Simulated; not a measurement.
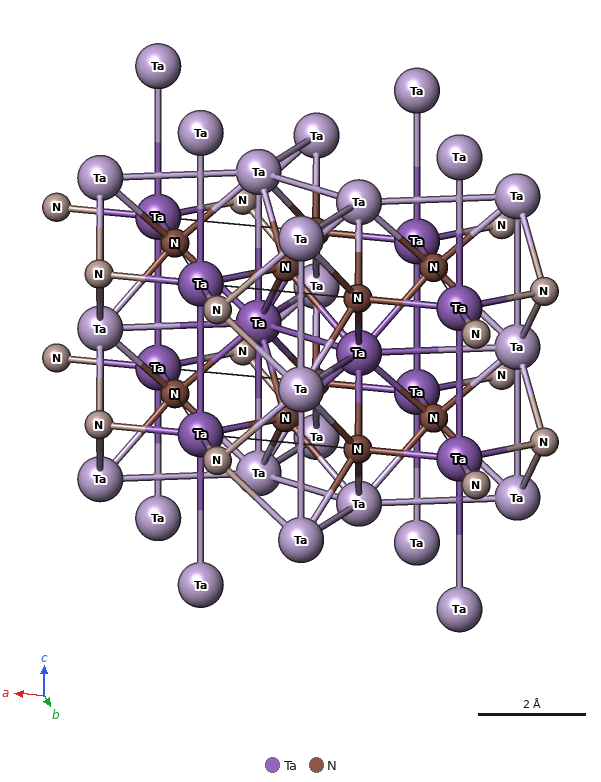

*The input geometry (ball-and-stick view of the cell of the calculation, seen at an oblique angle; neighbours outside the cell are drawn fainter). An atom can appear more than once, as a periodic image.*

TaN: single-point calculation

The run: single-point calculation of TaN (6 atoms in the cell). Method and program: DFT, r2SCAN, plane waves, PAW, no spin polarisation.

The structure derives from an entry of the Crystallography Open Database.

**The program's output**
```
Warning: crystal.symmetry: narrowed to the stabiliser of the k-point mesh — unitary ops 12 → 4; excluded 8 operations that carry a point of the 12×12×12 mesh (shift [0.5, 0.5, 0.5]) off the mesh (the run samples exactly the mesh kpoints.mp_grid names, as under crystal.symmetry.detect: false, and its converged state has the mesh's symmetry, not the crystal's; ε∞, the Born charges and the force constants of a linear response (`dielectric:` by the response, `phonons.method: dfpt`) are averaged over those of the crystal's operations that the state keeps within a tolerance, where `mesh_tensors`, `unaveraged_element` or `gamma_mean_max_change_ev_ang2` stands beside them; a row that `dielectric.field_direction` solves alone is averaged likewise, with nothing beside; a Γ-centred mesh of equal divisions is mapped onto itself by every operation and keeps the whole group, as does a half-shifted one under kpoints.further_shifts: images)
Engine: dft, x86_64-unknown-linux-gnu
Pseudopotentials: kind: paw
Pseudopotential: Ta, paw, valence charge 13, recommended cutoff 500 eV (meta_gga), Ta.paw
Pseudopotential: N, paw, valence charge 5, recommended cutoff 500 eV (meta_gga), N.paw
Functional definition: r2SCAN
  parameter k0 = 0.174
  parameter k1 = 0.065
  parameter a1 = 4.9479
  exchange = r2scan_x(k0 = k0, k1 = k1, a1 = a1)
  correlation = r2scan_c
Crystal: 6 atoms, lattice volume = 68.143 Å³
Basis set: ecut = 500 eV, 1763 PW (Γ), exchange–correlation on 160×160×96 points (64 copies of the dense FFT grid, shifted against one another)
Bands: 33, of which v1, the nominal top of the filled ones, is band 27 counted from 1 (26 counted from 0)
Symmetry: 4 space group operations
k-points: 252 of 1728 (time reversal used)
Non-local potential: Ta, projectors of the file, l = 0: 3, l = 1: 2, l = 2: 2, l = 3: 1
Non-local potential: N, projectors of the file, l = 0: 2, l = 1: 2, l = 2: 1
PAW form: soft (Blöchl's): semilocal exchange-correlation on the pseudo side does not see the compensation charge
PAW frozen core: Ta, regenerated for the run's functional (the file was generated under x = pbe(κ = 0.804, μ = 0.2195149727645171), c = pbe(β = 0.06672455060314922))
PAW frozen core: N, regenerated for the run's functional (the file was generated under x = pbe(κ = 0.804, μ = 0.2195149727645171), c = pbe(β = 0.06672455060314922))
PAW one-centre angular grid: Ta, 590 points (default); XC on 160 Gauss nodes
PAW one-centre angular grid: N, 302 points (default); XC on 160 Gauss nodes
Initial density: superposition of atomic densities (neutral atoms: chi_scale 0, normalization atom), corrected by the library's trained network
Initial wavefunctions: pseudopotential atomic-orbital guess
Functional: x = r2scan, c = r2scan; τ floored in thin density (d = 2e-4 eV/Å³)
SCF iter   1: F=—  HF=-30995.307189 eV  |F-HF|=—  |Δ(HF+E_count)|=         —  Δρ=1.22e-2  dr2=8.05e-2  dr2_τ=4.57e-1  ethr=1.77e-3  ⟨swp⟩=5.8  Hψ=34803  notcnv=0
preconditioner: auto → Kerker (q_TF=auto, 2.625 Å⁻¹)  [metal: Δε(μ)=0.042 eV  Ē_g=10.175 eV  σ=0.100 eV  W_gap=0.23  n_scr=26 (ndim 8)  ℏωp=24.6 eV  f_vac=0.000  D(μ)=0.47/eV (n_scr^D=0)]
SCF iter   2: F=—  HF=-30995.538719 eV  |F-HF|=—  |Δ(HF+E_count)|=   2.32e-1  Δρ=8.37e-3  dr2=3.14e-2  dr2_τ=2.07e-3  ethr=1.49e-4  ⟨swp⟩=2.0  Hψ=15248  notcnv=0  defer=376
SCF iter   3: F=—  HF=-30995.548847 eV  |F-HF|=—  |Δ(HF+E_count)|=   1.01e-2  Δρ=2.97e-3  dr2=6.25e-3  dr2_τ=1.03e-3  ethr=5.82e-5  ⟨swp⟩=2.0  Hψ=11752  notcnv=0  defer=376
SCF iter   4: F=—  HF=-30995.547736 eV  |F-HF|=—  |Δ(HF+E_count)|=   1.11e-3  Δρ=7.58e-4  dr2=3.05e-4  dr2_τ=7.95e-5  ethr=1.16e-5  ⟨swp⟩=2.0  Hψ=11702  notcnv=0  defer=376
SCF iter   5: F=—  HF=-30995.547907 eV  |F-HF|=—  |Δ(HF+E_count)|=   1.71e-4  Δρ=2.60e-4  dr2=4.16e-5  dr2_τ=8.85e-7  ethr=5.66e-7  ⟨swp⟩=2.0  Hψ=11722  notcnv=0  defer=376
SCF iter   6: F=—  HF=-30995.547936 eV  |F-HF|=—  |Δ(HF+E_count)|=   2.94e-5  Δρ=3.73e-5  dr2=1.03e-6  dr2_τ=6.31e-8  ethr=7.70e-8  ⟨swp⟩=2.0  Hψ=11452  notcnv=0  defer=376
SCF iter   7: F=-30995.547937 eV  HF=-30995.547937 eV  |F-HF|=1.54e-8  |Δ(HF+E_count)|=   4.17e-7  Δρ=7.41e-6  dr2=2.20e-8  dr2_τ=4.55e-9  ethr=1.85e-10  ⟨swp⟩=9.6  Hψ=43574  notcnv=0
SCF 1 converged in 7 iterations: F = -30995.547937 eV  dr2 = 2.20e-8
  greatest PAW one-centre occupation: 0.998 electrons in one spin orbital (limit 2), on the Ta atom at site 2 (counted from 0), in its partial waves of l = 0
```

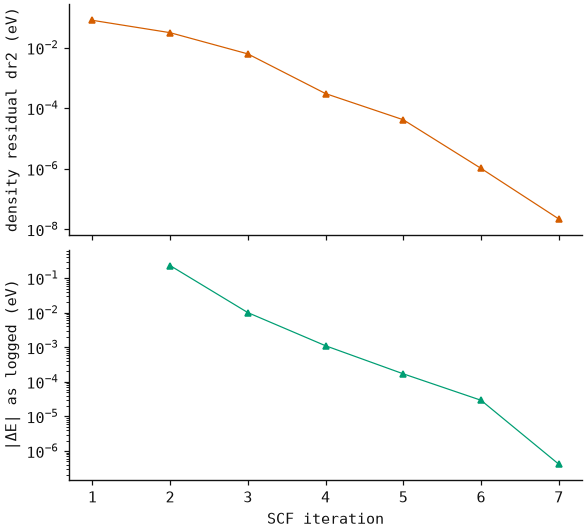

*Convergence of the self-consistent field: density residual dr2 and size of the energy change against the SCF iteration.*

The residual falls at every step.

```
SCF converged after 7 iterations
Free energy (F): -30995.547937 eV
Harris-Foulkes:  -30995.547937 eV  (|F-HF|=1.54e-8)
Internal energy: -30995.545682 eV  (E = F + TS)
E sigma→0 (E₀):  -30995.546809 eV
Entropy (-TS):   -0.002255 eV (-0.376 meV/atom)
Fermi energy:    19.714345 eV
--- Per-component energies (eV) ---
  E_band       = -268.054101
  E_kinetic    = 1503.061128
  E_local      = -2035.342598  (includes V_loc(G=0)·N_el)
  E_nonlocal   = 179.190856
  E_hartree    = 691.830048
  E_xc         = -796.277824
  E_vxc        = -924.094219  (∫ρ·V_xc dr)
  E_paw        = -25656.733626  (= ΣΔE_a)
  E_vpaw       = -422.048320  (= ΣTr[D̂ρ^β])
  E_aug_tail   = 0.000297  (compensation charges beyond the density's cutoff)
  E_vtau       = 47.517555  (kinetic-family band-sum trace: ∫τ·v_τ [+ j·A + Jᵃ·Aᵃ] dr)
  E_ewald      = -4878.916428
  E_core_change = -2.357535  (= ΣΔE_core)
  E_smearing   = -0.002255  (= −TS)
  E_closure    = 0.000000  (closes the sum)
  Σ components = -30995.547937   (vs F -30995.547937, Δ=0.00e0)
--- Forces (eV/Å), atoms counted from 1 ---
  atom   1  Ta    -0.01208206     0.01261288     0.00000000
  atom   2  Ta     0.01696410    -0.00415693     0.00000000
  atom   3  Ta    -0.00635021    -0.01099889     0.00000000
  atom   4  N     -0.00633152     0.00030542     0.00000000
  atom   5  N      0.00436932     0.00756789     0.00000000
  atom   6  N      0.00343026    -0.00533055     0.00000000
  max |Σ_I F_I| component: 1.79e-7 eV/Å
--- Stress (GPa, compression-positive) ---
        0.197037      -0.019261       0.000000
       -0.019261       0.174797       0.000000
        0.000000       0.000000      -0.401665
  P = ⅓ Tr σ = -0.0099 GPa (-0.099 kbar)
--- Band table (eV; the first three rows and the last of 252) ---
  k-point 0: bands = ["-51.6727", "-51.6261", "-50.9802", "-17.8375", "-17.8316", "-17.4605", "-17.4587", "-17.2990", "-17.1879", "-17.0042", "-16.9979", "-16.3634", "0.3668", "2.9213", "2.9473", "10.0915", "12.4854", "12.7992", "13.1538", "13.6225", "13.6428", "14.3370", "14.4434", "15.1346", "16.1229", "17.5355", "18.6012", "18.9608", "20.5895", "20.6287", "21.3097", "21.7974", "22.1378"]
  k-point 1: bands = ["-51.6665", "-51.6202", "-50.9745", "-17.8171", "-17.8112", "-17.4414", "-17.4389", "-17.4187", "-17.2936", "-17.0012", "-16.9959", "-16.4594", "0.6214", "2.8574", "2.8769", "10.5383", "12.3659", "12.5621", "13.2488", "13.5164", "13.5557", "14.0323", "14.3407", "14.6770", "16.6469", "17.8552", "18.1799", "18.8172", "21.0590", "21.1534", "21.6162", "21.8438", "22.1065"]
  k-point 2: bands = ["-51.6558", "-51.6099", "-50.9648", "-17.7814", "-17.7757", "-17.6210", "-17.4729", "-17.4062", "-17.4033", "-16.9977", "-16.9935", "-16.6224", "1.0775", "2.7409", "2.7508", "11.3434", "12.0549", "12.1790", "12.8330", "13.3531", "13.4065", "13.9485", "14.1885", "14.3685", "17.5968", "17.8073", "17.8593", "19.4683", "21.2915", "21.3928", "21.8200", "21.8965", "22.3702"]
  k-point 251: bands = ["-51.6124", "-51.5961", "-50.9380", "-18.1018", "-18.0053", "-17.7107", "-17.6098", "-17.3938", "-17.2635", "-17.0234", "-17.0004", "-16.9714", "2.1364", "2.5064", "2.8075", "10.7652", "11.4150", "11.7997", "11.9364", "12.4386", "13.1491", "13.9781", "14.5940", "15.3952", "16.3938", "17.5839", "18.7753", "20.2923", "21.2510", "22.9594", "23.0787", "23.2758", "23.4448"]
```

This output came from the following input.

**Input file**
```yaml
crystal:
  lattice:
    - [5.1996298252, 0.0, 0.0]
    - [-2.5998149126, 4.5030115189, 0.0]
    - [0.0, 0.0, 2.9103592734]
  atoms:
    - { symbol: Ta, position: [0.3333333333, 0.6666666667, 0.5] }
    - { symbol: Ta, position: [0.6666666667, 0.3333333333, 0.5] }
    - { symbol: Ta, position: [0.0, 0.0, 0.0] }
    - { symbol: "N", position: [0.3924063645, 0.0, 0.0] }
    - { symbol: "N", position: [0.6075936355, 0.6075936355, 0.0] }
    - { symbol: "N", position: [0.0, 0.3924063645, 0.0] }
basis:
  ecutwfc: 500
kpoints:
  mp_grid: { grid: [12, 12, 12], shift: [0.5, 0.5, 0.5] }
hamiltonian:
  xc: r2scan
scf:
  occupations: { method: gaussian, width: 0.1 }
output:
  forces: true
  eigenvalues: true
  stress: true
```

Command:
```bash
dft run input.yaml --threads 4 --pin off --max-ram 10240MiB --backend cpu --events-out ev --progress --plain --runs-dir out
```

**Results in brief**

- outcome: converged
- space group (tolerance 0.01 Å): P-62m (189)
- electrons treated: 54
- free energy: −30995.5479 eV
- Fermi energy: 19.714 eV
- gap on the k-point mesh: none (metallic)
- pressure: −0.01 GPa
- largest force (length of the vector): 0.017 eV/Å
- hardware: 4 threads of Intel Xeon (Granite Rapids), 32 GiB of memory available, shared host
- wall time: 12 s (CPU time 45 s)
- peak memory: 0.93 GiB

**Notes**

Settings chosen away from the usual ones: kpoints.mp_grid.shift set to [0.5, 0.5, 0.5]. Warnings of the run: the k-point mesh lowers the symmetry that the run can use. Spin–orbit coupling is left out, which matters for Ta.
